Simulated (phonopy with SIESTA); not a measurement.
# Sr₃SnO: zone-centre modes as displacements

Sr₃SnO (space group Pm3̄m, No. 221). Drawn is one of the zone-centre modes. The arrows give direction and relative size of each atom's displacement. Modes computed with LDA in SIESTA and phonopy from the forces in 1 × 1 × 1 supercells with displaced atoms (8 × 8 × 8 k-points for the unit cell).

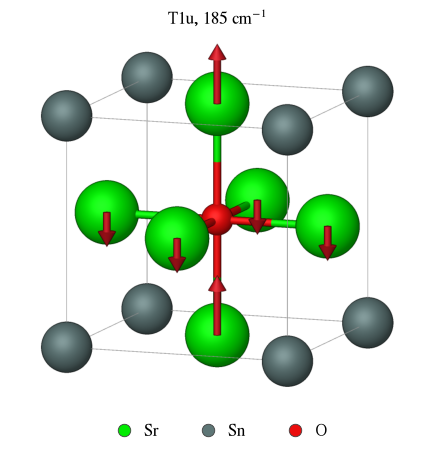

The T1u mode at 185 cm⁻¹ is threefold, so the motion can also point elsewhere; in it Sr has 99 % of the kinetic energy.

The run (SIESTA, forces on displaced supercells, LDA, Sr3SnO, 5 atoms, k-mesh 8×8×8, basis DZP, supercell 1×1×1) took 83 s on 8 threads of Arm Neoverse V1, shared host.
